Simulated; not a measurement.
**MnPt: band-structure calculation**

MnPt (2 atoms in the cell), computed with DFT PBE, scalar-relativistic, plane waves, PAW, spin-polarised.

The structure was made by a generator, so it may or may not be a known phase. Figures and captions count atoms from 1; the log counts them from 0 in places.

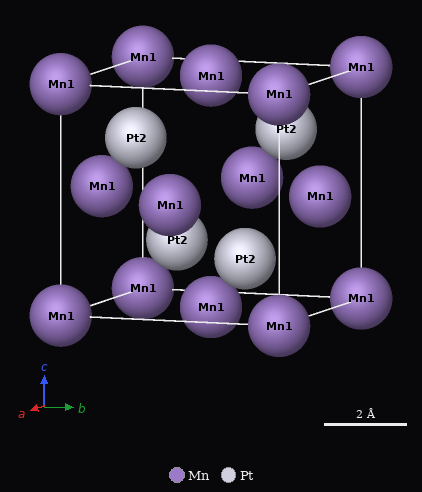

Figure 1. The structure (spheres-only view of the cell 4 times as large as that of the calculation, set on its symmetry axes, seen slightly off an axis; atoms are numbered from 1 in the order of the input). An atom can appear more than once, as a periodic image.

### Input
```yaml
crystal:
  lattice:
    - [0.0, 2.868748849, 2.868748849]
    - [2.868748849, 0.0, 2.868748849]
    - [2.868748849, 2.868748849, 0.0]
  atoms:
    - { symbol: Mn, position: [0.0, 0.0, 0.0], spin: 4.2 }
    - { symbol: Pt, position: [0.75, 0.75, 0.75], spin: 0.31 }
basis:
  ecutwfc: 420
kpoints:
  mp_grid: { grid: [16, 16, 16] }
  band_path:
    path:
      - [[0.0, 0.0, 0.0], [-0.5, -0.5, 0.0], [-0.375, -0.375, 0.25]]
      - [[-0.375, 0.0, 0.375], [0.0, 0.0, 0.0], [0.0, 0.0, 0.5], [-0.5, -0.25, 0.25], [-0.5, -0.5, 0.0]]
    npoints: 14
hamiltonian:
  xc: pbe
scf:
  occupations: { method: gaussian, width: 0.1 }
  n_extra_bands: 6
output:
  forces: true
  stress: true
  eigenvalues: true
  populations: true
  dos: { projected: true, de: 0.02, nscf_kmesh: { grid: [20, 20, 20] } }
  bader: true
  write_density: true
  write_potential: true
  elf: true
  volumetric_format: npy
magnetization:
  spin_polarized: true
checkpoint:
  read: start.run
  write: ck
  compress: false
  write_wavefunctions: false
  write_every: 100000
```

Launched with:
```bash
dft run input.yaml --threads 1 --pin off --max-ram 2560MiB --backend cpu --events-out ev --progress --plain --runs-dir out
```

### What the program printed
```
Warning: checkpoint.read: spin seed differs: saved 58562c4315fe…, current 0444c12cd9cf…; the loaded state replaces the seed-built initial guess (but the starting_ns of a DFT+U solve that opens without the state's occupation matrices), so the run may converge into the producing seed's basin, or, where the symmetry group that follows from this deck's starting moments and starting_ns does not hold the saved magnetisation, lose that magnetisation at its first build. Where atoms have moved since the state was saved, this difference can also decide whether moments are moved with them. A self-consistent run of this deck without the state starts from its starting moments and, under a DFT+U term, its starting_ns
scf.n_extra_bands = 6 over 17 filled bands (N_el = 33.0): the run solves 23 bands
Engine: dft, x86_64-unknown-linux-gnu
Pseudopotentials: kind: paw
Pseudopotential: Mn, paw, valence charge 15, recommended cutoff 420 eV (normal), Mn.paw
Pseudopotential: Pt, paw, valence charge 18, recommended cutoff 420 eV (normal), Pt.paw
Functional definition: PBE
  parameter kappa = 0.804
  parameter beta = 0.06672455060314922
  exchange = pbe_x(kappa = kappa, mu = beta*pi^2/3)
  correlation = pbe_c(beta = beta)
Crystal: 2 atoms, lattice volume = 47.218 Å³
Basis set: ecut = 420 eV, 941 PW (Γ), exchange–correlation on 60×60×60 points (8 copies of the dense FFT grid, shifted against one another)
Bands: 23, of which v1, the nominal top of the filled ones, is band 17 counted from 1 (16 counted from 0)
Symmetry: 24 space group operations
Space group: F-43m (ITA 216), of the structure as read, at distance tolerance 3.6e-5 Å
Magnetic group: BNS 216.74 (UNI 1576), of the structure as read, at distance tolerance 3.6e-5 Å
k-points: 145 of 4096 (time reversal used)
Non-local potential: Mn, projectors of the file, l = 0: 3, l = 1: 2, l = 2: 3, l = 3: 1
Non-local potential: Pt, projectors of the file, l = 0: 3, l = 1: 2, l = 2: 2, l = 3: 1
PAW form: soft (Blöchl's): semilocal exchange-correlation on the pseudo side does not see the compensation charge
PAW one-centre angular grid: Mn, 590 points (default); XC on 64 Gauss nodes
PAW one-centre angular grid: Pt, 590 points (default); XC on 64 Gauss nodes
Initial density: read from a saved state, or passed on in memory by an earlier SCF of this step, an earlier step, the calling program or the single point that the run made first
Stability of the state it starts from, as read at its close in the collinear treatment: not read negative (Ritz values of 1 − χ₀K, real part plus size of imaginary part, from 0.36 to 1.5, by its mixing steps under the symmetry group of the SCF that read it); its run was given moments
Starting moments: Σ|m| = 4.51 μB on 2 of 2 sites; this step starts from the density that it was given
Initial wavefunctions: pseudopotential atomic-orbital guess
Functional: x = pbe(κ = 0.804, μ = 0.2195149727645171), c = pbe(β = 0.06672455060314922)
iter 1 solved again at ethr=1.02e-7 eV; its pass at ethr=3.10e-3 eV (dr2=3.38e-5 eV) is discarded
SCF iter   1: F=—  HF=-16420.396112 eV  |F-HF|=—  |Δ(HF+E_count)|=         —  Δρ=8.27e-7 (↑5.45e-7 ↓8.27e-7)  dr2=2.42e-10  dr2_m=1.81e-10  M=4.552 μB ∫|m|=4.553 μB  β_m=0.30  ethr=1.02e-7  ⟨swp⟩=3.0  Hψ=45656  notcnv=0
eigensolver tolerance schedule: the retry pair's looser diagonalisation over-reported the residual by 139419.13 of it (diagonalisation noise at an unbounded share of the residual, at the tolerance the schedule requests for it); recorded, not acted on — ethr = c·dr2/N_el stays at c = 1.0e-1
preconditioner: auto → Kerker (q_TF=auto, 2.570 Å⁻¹)  [metal: Δε(μ)=0.014 eV  Ē_g=6.910 eV  σ=0.100 eV  W_gap=0.08  n_scr=14 (ndim 8)  ℏωp=22.3 eV  f_vac=0.046  D(μ)=1.49/eV (n_scr^D=14)]
spin=Collinear: Kerker preconditioning applied to the charge; magnetization (m = ρ↑ − ρ↓) channel mixes plain (no charge-response kernel on spin).
SCF iter   2: F=-16420.396112 eV  HF=-16420.396112 eV  |F-HF|=3.64e-11  |Δ(HF+E_count)|=   1.14e-8  Δρ=2.71e-7 (↑1.09e-7 ↓2.71e-7)  dr2=5.03e-11  dr2_m=1.09e-11  M=4.552 μB ∫|m|=4.553 μB  ethr=1.00e-12  ⟨swp⟩=8.9  Hψ=38795  notcnv=0
SCF 1 converged in 2 iterations: F = -16420.396112 eV  dr2 = 5.03e-11
  greatest PAW one-centre occupation: 1.002 electrons in one spin orbital (limit 2), on the Mn atom at site 0 (counted from 0), in its partial waves of l = 1
NSCF: frozen V_eff on 86 k-points
NSCF: frozen V_eff on 256 k-points
SCF converged after 2 iterations
Magnetization: 4.5524 μB (18.7762 up, 14.2238 down)
Absolute magnetization: 4.5533 μB (∫|ρ↑−ρ↓|, with the PAW one-centre terms)
Spin contamination: 0.0850 ħ² per cell (⟨S²⟩ above its minimum at these occupations)
Per-site moments (μB) at R_I (Å): [(3.815234008155696, 1.0248188693784395), (0.2779925262021832, 1.0248188693784395)]
Free energy (F): -16420.396112 eV
Harris-Foulkes:  -16420.396112 eV  (|F-HF|=3.64e-11)
Internal energy: -16420.388652 eV  (E = F + TS)
E sigma→0 (E₀):  -16420.392382 eV
Entropy (-TS):   -0.007461 eV (-3.730 meV/atom)
Fermi energy:    10.219591 eV
--- Per-component energies (eV) ---
  E_band       = -656.449941
  E_kinetic    = 938.559098
  E_local      = -4945.928436  (includes V_loc(G=0)·N_el)
  E_nonlocal   = 450.611342
  E_hartree    = 1969.977062
  E_xc         = -371.906791
  E_vxc        = -443.289308  (∫ρ·V_xc dr)
  E_paw        = -10759.660958  (= ΣΔE_a)
  E_vpaw       = -596.357063  (= ΣTr[D̂ρ^β])
  E_aug_tail   = 0.000195  (compensation charges beyond the density's cutoff)
  E_ewald      = -3702.040163
  E_smearing   = -0.007461  (= −TS)
  E_closure    = 0.000000  (closes the sum)
  Σ components = -16420.396112   (vs F -16420.396112, Δ=0.00e0)
--- Forces (eV/Å), atoms counted from 1 ---
  atom   1  Mn    -0.00000000     0.00000000    -0.00000000
  atom   2  Pt     0.00000000    -0.00000000     0.00000000
  max |Σ_I F_I| component: 3.24e-17 eV/Å
--- Stress (GPa, compression-positive) ---
        0.000142      -0.000000       0.000000
        0.000000       0.000142      -0.000000
        0.000000      -0.000000       0.000142
  P = ⅓ Tr σ = 0.0001 GPa (0.001 kbar)
--- Band table (eV; the first three rows and the last of 290) ---
  k-point 0 ↑: bands = ["-87.4064", "-70.8888", "-41.6919", "-41.6919", "-41.6919", "-39.6244", "-39.6244", "-39.6244", "3.8766", "6.6210", "6.6210", "6.7503", "6.7503", "6.7503", "8.5236", "8.5236", "8.5236", "9.7163", "9.7163", "20.2352", "20.2352", "20.2352", "21.0667"]
  k-point 1 ↑: bands = ["-87.4064", "-70.8888", "-41.6921", "-41.6921", "-41.6919", "-39.6246", "-39.6243", "-39.6243", "3.9345", "6.5714", "6.5714", "6.7495", "6.8167", "6.8167", "8.4993", "8.5179", "8.5179", "9.7169", "9.7169", "19.0594", "19.9740", "19.9740", "20.9097"]
  k-point 2 ↑: bands = ["-87.4064", "-70.8888", "-41.6926", "-41.6926", "-41.6920", "-39.6249", "-39.6238", "-39.6238", "4.1050", "6.5102", "6.5102", "6.7487", "6.9224", "6.9224", "8.4326", "8.5070", "8.5070", "9.7172", "9.7172", "17.4982", "19.4756", "19.4756", "20.6397"]
  k-point 144 ↓: bands = ["-87.2265", "-66.6264", "-41.4802", "-41.4793", "-41.4732", "-35.4584", "-35.4499", "-35.4491", "7.1828", "7.2235", "7.3417", "8.0030", "8.0900", "8.3880", "10.6619", "11.1321", "12.6148", "12.7686", "12.9412", "13.1823", "13.5759", "13.8293", "22.4015"]
--- Löwdin populations: 2 sites ---
  site symbol       q [e]    m [muB]
     0     Mn     14.3373     4.2086
     1     Pt     18.4562     0.2828
  spilling = 0.006259 (of n_electrons = 33.000000)
--- Bader charges: 2 sites ---
  site symbol  charge [e]  shift [e]    m [muB]
     0     Mn      0.8916     0.0009     4.0803
     1     Pt     -0.8916     0.0009     0.4721
  estimated error of the sums over rays = 4.5e-4 e
```

### File populations.tsv
```
# site	symbol	l	j	q_up	q_dn
# orbitals = lowdin
# n_electrons = 33.000000
# spilling = 0.006259
0	Mn	0_3S	-	0.999586	0.999688
0	Mn	0_4S	-	0.458174	0.379775
0	Mn	1_3P	-	2.998862	2.998221
0	Mn	2_3D	-	4.816337	0.686644
1	Pt	0_5S	-	0.992281	0.991138
1	Pt	0_6S	-	0.613060	0.676026
1	Pt	1_5P	-	2.996481	2.992040
1	Pt	2_5D	-	4.767672	4.427480
```

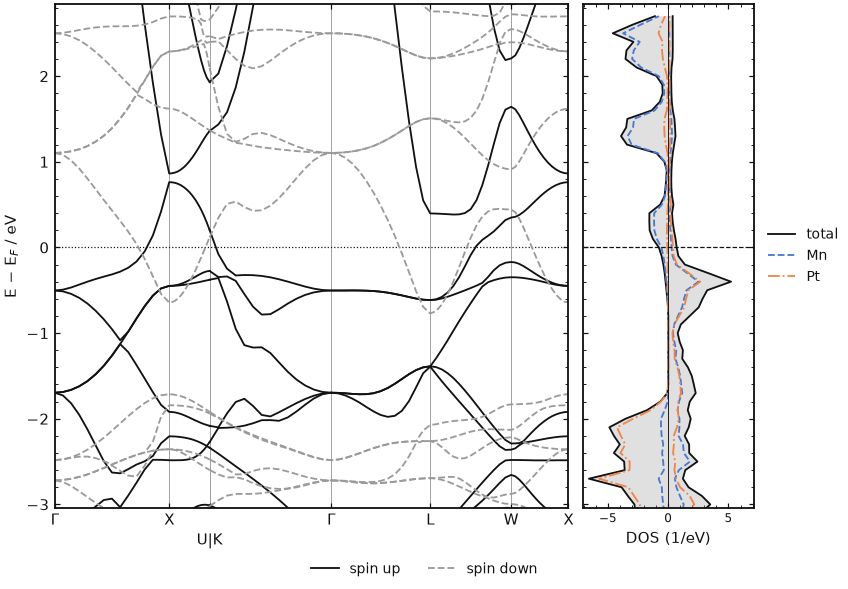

Figure 2. Band structure along Γ–X–U|K–Γ–L–W–X and density of states (projected on Löwdin-orthogonalised atomic shells), with energies from the Fermi level. Bands cross the Fermi level: a metal at this level of theory.

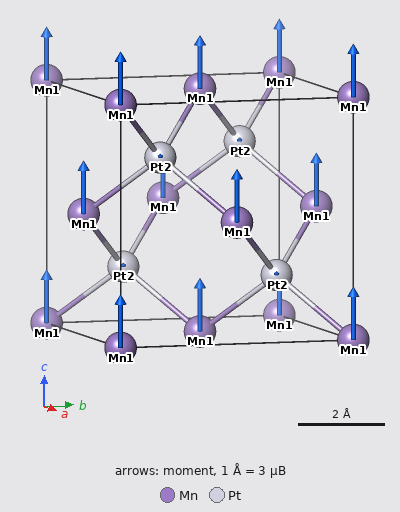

Figure 3. Magnetic moments of the sites as blue arrows (ball-and-stick view of the cell 4 times as large as that of the calculation, set on its symmetry axes, seen slightly off an axis; atoms are numbered from 1 in the order of the input); small moments hardly show. The run is collinear, so the axis drawn is arbitrary. Site moments: Mn1 (3.82 μB); Pt2 (0.28 μB). They are counted near the atoms and needn't add up to the moment of the cell.

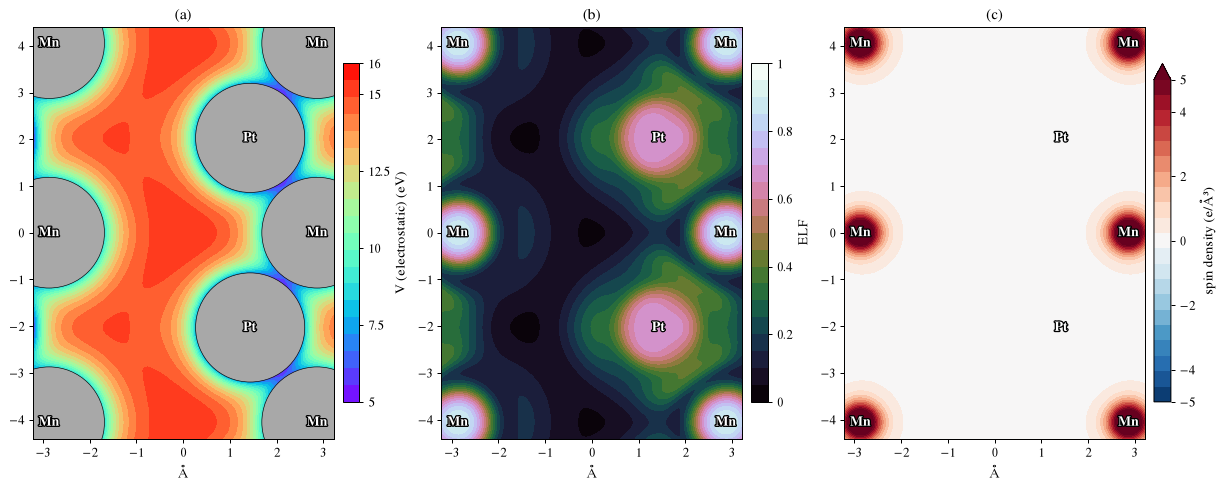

Figure 4. (a) electrostatic potential energy of an electron; (b) ELF; (c) spin density on the (101) plane of the conventional cell. Grey discs, where drawn, cover atomic cores. Mn–Pt (2.48 Å): the ELF is about 0.40 at the midpoint (no shared electron pair). The strong features right at Mn and Pt lie inside the PAW spheres (semicore, d or f shells) and say nothing about bonding. The cell of the calculation (2 atoms) carries 4.6 μB net. Outside the cores the potential energy rises away from the atoms and is highest about 2.5 Å from the nearest atoms; outside the discs it spans about 10 eV, and its zero is arbitrary. In a PAW calculation such maps are meaningful between the atoms, not at the nuclei.

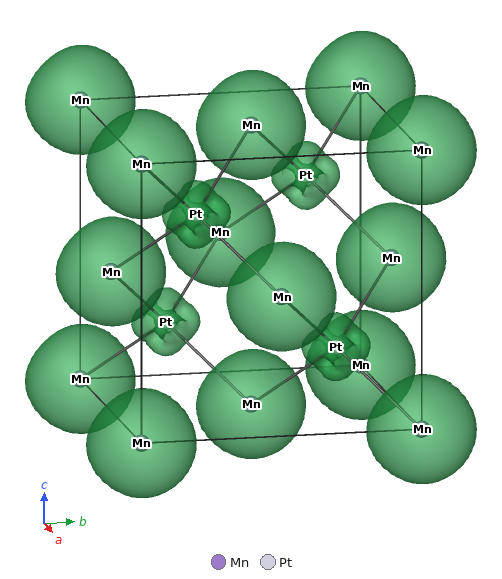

Figure 5. Isosurfaces of the spin density at +0.1 (green) and −0.1 e/Å³ (red), seen slightly off an axis. Sticks mark near contacts. The outline is the cell set on symmetry axes. The cell of the calculation (2 atoms) carries 4.6 μB net. Only one sign reaches the isovalue.

### Summary

- outcome: converged
- space group (tolerance 0.01 Å): F-43m (216)
- electrons treated: 33
- free energy: −16420.3961 eV
- Fermi energy: 10.220 eV
- gap on the k-point mesh: none (metallic)
- net moment of the cell: 4.55 μB
- integrated absolute moment: 4.55 μB
- pressure: 0.00 GPa
- largest force (length of the vector): under 0.001 eV/Å
- hardware: 1 thread of Intel Xeon @ 2.50GHz (Skylake/Cascade Lake), 189 GiB of memory available, shared host
- wall time: 2.6 min
- peak memory: 0.58 GiB

### Notes

Warnings of the run: the state was not tested for a lower one. Spin–orbit coupling is left out, which matters for Pt.
